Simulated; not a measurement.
# The crystal structure of CoCu₂SnSe₄

CoCu₂SnSe₄, tetragonal, space group I4̄2m (No. 121), a = 5.556 Å and c = 10.835 Å. This is the relaxed structure, by LDA.

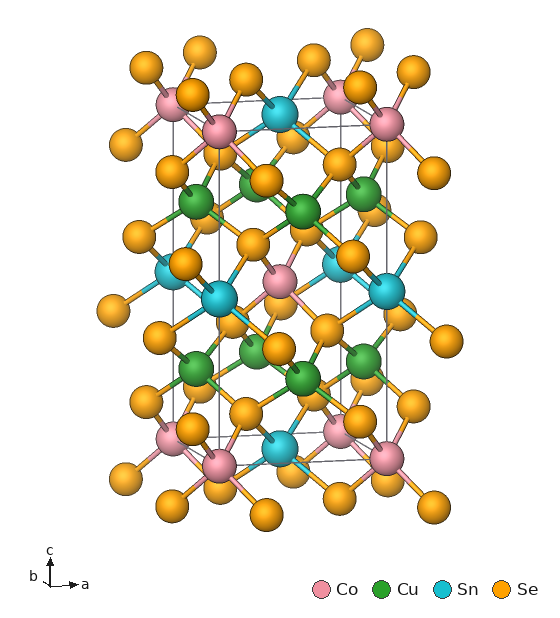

Thin lines mark the conventional cell. Atoms beyond the cell are drawn where they complete the neighbours of those inside.

Each Co has four Se neighbours, 2.26 Å away, at the corners of a distorted tetrahedron. Around each Cu lie four Se, at the corners of a tetrahedron, 2.35 Å away. Around each Sn lie four Se, at the corners of a tetrahedron, 2.63 Å away. No two CoSe₄ tetrahedra have an atom in common. The CuSe₄ tetrahedra share corners with one another. Each Se is bound to one Co, two Cu and one Sn. Taken together, the bonds run through the whole crystal in three dimensions.

The conventional cell holds 2 formula units in 334.5 Å³, which makes a density of 6.16 g/cm³.

The run (cell relaxation, LDA, spin-polarised, CoCu2SnSe4, 8 atoms, k-mesh 6×6×6, cutoff 420 eV) took 2.1 min on 8 threads of Arm Neoverse V2, shared host.
